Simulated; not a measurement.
Run report: Ti2O3, single-point calculation (part 1 of 2)

- system: Ti2O3 (40 atoms in the cell)
- method: DFT PBE, scalar-relativistic, plane waves, PAW, no spin polarisation

The structure derives from a Materials Project entry. Figures and captions count atoms from 1; the log counts them from 0 in places.

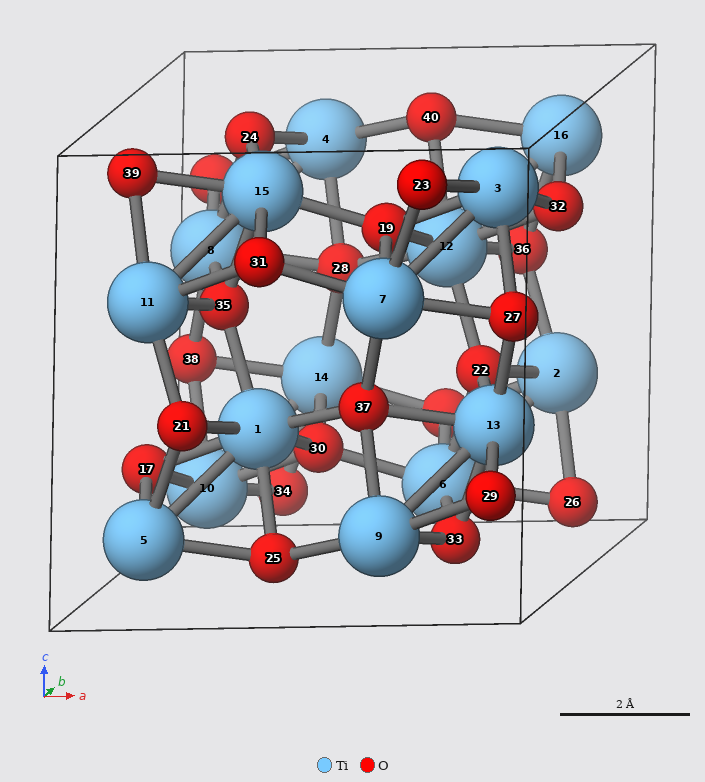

**Figure 1.** The structure as given in the input (ball-and-stick view of the cell of the calculation, seen slightly off an axis; atoms are numbered from 1 in the order of the input). An atom can appear more than once, as a periodic image.

### Input file
```yaml
crystal:
  lattice:
    - [-5.106831, -2.94843, 4.592336]
    - [5.106831, -2.94843, 4.592336]
    - [0.0, 5.89686, 4.592336]
  atoms:
    - { symbol: Ti, position: [0.344537, 0.344537, 0.344537] }
    - { symbol: Ti, position: [0.844537, 0.844537, 0.344537] }
    - { symbol: Ti, position: [0.844537, 0.344537, 0.844537] }
    - { symbol: Ti, position: [0.344537, 0.844537, 0.844537] }
    - { symbol: Ti, position: [0.155463, 0.155463, 0.155463] }
    - { symbol: Ti, position: [0.655463, 0.655463, 0.155463] }
    - { symbol: Ti, position: [0.655463, 0.155463, 0.655463] }
    - { symbol: Ti, position: [0.155463, 0.655463, 0.655463] }
    - { symbol: Ti, position: [0.655463, 0.155463, 0.155463] }
    - { symbol: Ti, position: [0.155463, 0.655463, 0.155463] }
    - { symbol: Ti, position: [0.155463, 0.155463, 0.655463] }
    - { symbol: Ti, position: [0.655463, 0.655463, 0.655463] }
    - { symbol: Ti, position: [0.844537, 0.344537, 0.344537] }
    - { symbol: Ti, position: [0.344537, 0.844537, 0.344537] }
    - { symbol: Ti, position: [0.344537, 0.344537, 0.844537] }
    - { symbol: Ti, position: [0.844537, 0.844537, 0.844537] }
    - { symbol: O, position: [0.092803, 0.407197, 0.25] }
    - { symbol: O, position: [0.592803, 0.907197, 0.25] }
    - { symbol: O, position: [0.592803, 0.407197, 0.75] }
    - { symbol: O, position: [0.092803, 0.907197, 0.75] }
    - { symbol: O, position: [0.25, 0.092803, 0.407197] }
    - { symbol: O, position: [0.75, 0.592803, 0.407197] }
    - { symbol: O, position: [0.75, 0.092803, 0.907197] }
    - { symbol: O, position: [0.25, 0.592803, 0.907197] }
    - { symbol: O, position: [0.407197, 0.25, 0.092803] }
    - { symbol: O, position: [0.907197, 0.75, 0.092803] }
    - { symbol: O, position: [0.907197, 0.25, 0.592803] }
    - { symbol: O, position: [0.407197, 0.75, 0.592803] }
    - { symbol: O, position: [0.907197, 0.092803, 0.25] }
    - { symbol: O, position: [0.407197, 0.592803, 0.25] }
    - { symbol: O, position: [0.407197, 0.092803, 0.75] }
    - { symbol: O, position: [0.907197, 0.592803, 0.75] }
    - { symbol: O, position: [0.75, 0.407197, 0.092803] }
    - { symbol: O, position: [0.25, 0.907197, 0.092803] }
    - { symbol: O, position: [0.25, 0.407197, 0.592803] }
    - { symbol: O, position: [0.75, 0.907197, 0.592803] }
    - { symbol: O, position: [0.592803, 0.25, 0.407197] }
    - { symbol: O, position: [0.092803, 0.75, 0.407197] }
    - { symbol: O, position: [0.092803, 0.25, 0.907197] }
    - { symbol: O, position: [0.592803, 0.75, 0.907197] }
basis:
  ecutwfc: 420
  fft_grid_basis: typed
kpoints:
  mp_grid: { grid: [3, 3, 3] }
hamiltonian:
  xc: pbe
  pseudopotentials: { kind: paw }
scf:
  occupations: { method: gaussian, width: 0.05 }
output:
  forces: true
  stress: false
  eigenvalues: true
  bader: false
  write_density: true
  volumetric_format: npy
```

Launched with:
```bash
dft run input.yaml --threads 4 --pin off --max-ram 10240MiB --backend cpu --events-out ev --progress --plain --runs-dir out
```

### Log
```
Engine: dft, aarch64-unknown-linux-gnu
Pseudopotentials: kind: paw
Pseudopotential: Ti, paw, valence charge 12, recommended cutoff 420 eV (normal), Ti.paw
Pseudopotential: O, paw, valence charge 6, recommended cutoff 420 eV (normal), O.paw
Functional definition: PBE
  parameter kappa = 0.804
  parameter beta = 0.06672455060314922
  exchange = pbe_x(kappa = kappa, mu = beta*pi^2/3)
  correlation = pbe_c(beta = beta)
Crystal: 40 atoms, lattice volume = 414.885 Å³
Basis set: ecut = 420 eV, 8121 PW (Γ), exchange–correlation on 100×100×100 points (8 copies of the dense FFT grid, shifted against one another)
Bands: 208, of which v1, the nominal top of the filled ones, is band 168 counted from 1 (167 counted from 0)
Symmetry: 48 space group operations
Space group: R-3c (ITA 167), of the structure as read, at distance tolerance 7.5e-5 Å
k-points: 6 of 27
Non-local potential: Ti, projectors of the file, l = 0: 3, l = 1: 2, l = 2: 3, l = 3: 1
Non-local potential: O, projectors of the file, l = 0: 2, l = 1: 2, l = 2: 1
PAW form: soft (Blöchl's): semilocal exchange-correlation on the pseudo side does not see the compensation charge
PAW one-centre angular grid: Ti, 590 points (default); XC on 64 Gauss nodes
PAW one-centre angular grid: O, 110 points (default); XC on 64 Gauss nodes
Initial density: superposition of atomic densities (neutral atoms: chi_scale 0, normalization atom), corrected by the library's trained network
Initial wavefunctions: pseudopotential atomic-orbital guess
Functional: x = pbe(κ = 0.804, μ = 0.2195149727645171), c = pbe(β = 0.06672455060314922)
SCF iter   1: F=—  HF=-53669.272658 eV  |F-HF|=—  |Δ(HF+E_count)|=         —  Δρ=5.40e-3  dr2=4.69e-2  ethr=1.77e-3  ⟨swp⟩=5.0  Hψ=4682  notcnv=0
preconditioner: auto → LDOS  [metal: Δε(μ)=0.046 eV  Ē_g=9.866 eV  σ=0.050 eV  W_gap=0.44  n_scr=134 (ndim 8)  ℏωp=26.3 eV  f_vac=0.019  D(μ)=11.38/eV (n_scr^D=80)  β→1.0]
SCF iter   2: F=—  HF=-53669.283499 eV  |F-HF|=—  |Δ(HF+E_count)|=   1.08e-2  Δρ=1.98e-3  dr2=1.07e-2  ethr=1.39e-5  ⟨swp⟩=2.2  Hψ=2526  notcnv=0  defer=163
SCF iter   3: F=—  HF=-53669.279272 eV  |F-HF|=—  |Δ(HF+E_count)|=   4.23e-3  Δρ=5.77e-4  dr2=1.11e-3  ethr=3.20e-6  ⟨swp⟩=2.0  Hψ=2169  notcnv=0  defer=163
SCF iter   4: F=—  HF=-53669.278922 eV  |F-HF|=—  |Δ(HF+E_count)|=   3.50e-4  Δρ=1.30e-4  dr2=3.86e-5  ethr=3.30e-7  ⟨swp⟩=2.0  Hψ=2001  notcnv=0  defer=163
SCF iter   5: F=—  HF=-53669.278031 eV  |F-HF|=—  |Δ(HF+E_count)|=   8.92e-4  Δρ=2.11e-5  dr2=1.15e-6  ethr=1.15e-8  ⟨swp⟩=2.0  Hψ=2048  notcnv=0  defer=163
SCF iter   6: F=—  HF=-53669.278031 eV  |F-HF|=—  |Δ(HF+E_count)|=   3.94e-7  Δρ=8.72e-6  dr2=2.05e-7  ethr=2.98e-11  ⟨swp⟩=10.5  Hψ=5327  notcnv=0
SCF iter   7: F=-53669.278031 eV  HF=-53669.278031 eV  |F-HF|=8.09e-9  |Δ(HF+E_count)|=   3.78e-8  Δρ=1.45e-6  dr2=4.26e-9  ethr=2.98e-11  ⟨swp⟩=4.0  Hψ=3544  notcnv=0
SCF 1 converged in 7 iterations: F = -53669.278031 eV  dr2 = 4.26e-9
  greatest PAW one-centre occupation: 0.999 electrons in one spin orbital (limit 2), on the Ti atom at site 15 (counted from 0), in its partial waves of l = 0
SCF converged after 7 iterations
Free energy (F): -53669.278031 eV
Harris-Foulkes:  -53669.278031 eV  (|F-HF|=8.09e-9)
Internal energy: -53669.262798 eV  (E = F + TS)
E sigma→0 (E₀):  -53669.270414 eV
Entropy (-TS):   -0.015233 eV (-0.381 meV/atom)
Fermi energy:    13.563518 eV
--- Per-component energies (eV) ---
  E_band       = -2489.713339
  E_kinetic    = 8604.995730
  E_local      = -20799.659512  (includes V_loc(G=0)·N_el)
  E_nonlocal   = 1253.060695
  E_hartree    = 8132.180164
  E_xc         = -3352.286138
  E_vxc        = -4241.418166  (∫ρ·V_xc dr)
  E_paw        = -20545.548787  (= ΣΔE_a)
  E_vpaw       = -3571.120364  (= ΣTr[D̂ρ^β])
  E_aug_tail   = 0.061001  (compensation charges beyond the density's cutoff)
  E_ewald      = -26962.065951
  E_smearing   = -0.015233  (= −TS)
  E_closure    = -0.000000  (closes the sum)
  Σ components = -53669.278031   (vs F -53669.278031, Δ=0.00e0)
--- Forces (eV/Å), atoms counted from 1 ---
  atom   1  Ti     0.00000000    -0.00000000     0.13318688
  atom   2  Ti     0.00000000    -0.00000000     0.13318688
  atom   3  Ti     0.00000000    -0.00000000     0.13318688
  atom   4  Ti     0.00000000    -0.00000000     0.13318688
  atom   5  Ti    -0.00000000     0.00000000    -0.13318688
  atom   6  Ti    -0.00000000     0.00000000    -0.13318688
  atom   7  Ti    -0.00000000     0.00000000    -0.13318688
  atom   8  Ti    -0.00000000     0.00000000    -0.13318688
  atom   9  Ti    -0.00000000     0.00000000    -0.13318688
  atom  10  Ti    -0.00000000     0.00000000    -0.13318688
  atom  11  Ti    -0.00000000     0.00000000    -0.13318688
  atom  12  Ti    -0.00000000     0.00000000    -0.13318688
  atom  13  Ti     0.00000000    -0.00000000     0.13318688
  atom  14  Ti     0.00000000    -0.00000000     0.13318688
  atom  15  Ti     0.00000000    -0.00000000     0.13318688
  atom  16  Ti     0.00000000    -0.00000000     0.13318688
  atom  17  O     -0.02529903     0.00000000     0.00000000
  atom  18  O     -0.02529903     0.00000000     0.00000000
  atom  19  O     -0.02529903     0.00000000     0.00000000
  atom  20  O     -0.02529903     0.00000000     0.00000000
  atom  21  O      0.01264951    -0.02190960     0.00000000
  atom  22  O      0.01264951    -0.02190960     0.00000000
  atom  23  O      0.01264951    -0.02190960     0.00000000
  atom  24  O      0.01264951    -0.02190960     0.00000000
  atom  25  O      0.01264951     0.02190960     0.00000000
  atom  26  O      0.01264951     0.02190960     0.00000000
  atom  27  O      0.01264951     0.02190960     0.00000000
  atom  28  O      0.01264951     0.02190960     0.00000000
  atom  29  O      0.02529903    -0.00000000    -0.00000000
  atom  30  O      0.02529903    -0.00000000    -0.00000000
  atom  31  O      0.02529903    -0.00000000    -0.00000000
  atom  32  O      0.02529903    -0.00000000    -0.00000000
  atom  33  O     -0.01264951     0.02190960    -0.00000000
  atom  34  O     -0.01264951     0.02190960    -0.00000000
  atom  35  O     -0.01264951     0.02190960     0.00000000
  atom  36  O     -0.01264951     0.02190960    -0.00000000
  atom  37  O     -0.01264951    -0.02190960    -0.00000000
  atom  38  O     -0.01264951    -0.02190960    -0.00000000
  atom  39  O     -0.01264951    -0.02190960    -0.00000000
  atom  40  O     -0.01264951    -0.02190960    -0.00000000
  max |Σ_I F_I| component: 1.03e-16 eV/Å
--- Band table (eV; the first three rows and the last of 6) ---
  k-point 0: bands = ["-44.8427", "-44.8165", "-44.8165", "-44.8165", "-44.7948", "-44.7948", "-44.7948", "-44.7776", "-44.7545", "-44.7425", "-44.7425", "-44.7425", "-44.7260", "-44.7260", "-44.7260", "-44.7047", "-21.4562", "-21.4562", "-21.4562", "-21.3790", "-21.3790", "-21.3299", "-21.3169", "-21.3169", "-21.3169", "-21.3114", "-21.3114", "-21.3114", "-21.2508", "-21.2508", "-21.2311", "-21.2311", "-21.2311", "-21.1879", "-21.1879", "-21.1879", "-21.1393", "-21.1323", "-21.1323", "-21.1323",
      "-21.1297", "-21.1297", "-21.1297", "-21.0854", "-21.0854", "-21.0854", "-21.0629", "-21.0629", "-21.0629", "-21.0617", "-21.0617", "-21.0497", "-21.0497", "-20.9895", "-20.9895", "-20.9895", "-20.6970", "-20.6970", "-20.6970", "-20.6876", "-20.6876", "-20.6876", "-20.6761", "-20.6490", "-7.5893", "-6.8804", "-6.8804", "-6.8804", "-6.6576", "-6.6576", "-6.6576", "-6.5612", "-6.5612", "-6.5612", "-6.5047", "-6.5047", "-6.3881", "-6.3881", "-6.3881", "-6.1830",
      "-6.1830", "-6.1830", "-6.0585", "-6.0585", "-6.0107", "-6.0107", "-6.0107", "-5.9289", "5.2693", "5.3912", "5.3912", "5.3912", "5.6851", "5.6851", "5.6851", "5.7487", "5.7487", "5.7487", "5.9168", "5.9168", "6.3542", "6.3542", "6.3560", "6.3560", "6.3560", "6.5091", "6.6588", "6.6588", "6.6588", "6.8087", "6.8087", "6.8087", "6.9134", "6.9134", "7.0238", "7.0238", "7.0238", "7.2165", "7.2165", "7.2165",
      "7.2273", "7.2273", "7.2273", "7.2495", "7.2495", "7.5953", "7.6741", "7.6741", "7.6741", "7.7163", "7.7163", "7.7163", "7.7347", "7.8666", "7.8666", "7.8666", "8.4941", "8.4941", "8.4941", "8.5535", "8.5535", "8.5535", "8.5668", "8.6527", "8.6527", "8.6527", "8.7736", "8.7736", "8.7736", "8.8520", "8.8520", "8.8520", "8.8677", "8.8677", "9.3492", "9.3492", "9.3492", "9.4665", "9.4665", "9.6250",
      "12.6227", "12.7440", "12.7440", "12.7440", "12.9213", "12.9213", "12.9213", "13.4795", "13.4795", "13.5274", "13.5274", "13.5274", "13.6542", "13.6542", "13.6542", "13.8969", "13.9582", "13.9582", "14.0529", "14.0529", "14.2036", "14.2036", "14.2036", "14.4136", "14.4136", "14.4136", "14.4438", "14.4438", "14.4438", "14.6821", "14.6821", "14.6821", "14.7450", "14.7450", "14.7450", "14.7932", "14.7932", "14.7932", "14.8418", "14.8418",
      "14.9620", "14.9620", "14.9620", "15.3783", "15.5394", "15.5394", "15.5394", "15.8355"]
```

A run of the calculation behind this (40 atoms in its input) needed 10 s of wall time on 4 threads of Arm Neoverse V1, with a peak memory of 2 GiB. The host was shared with other jobs. The program was a development build.
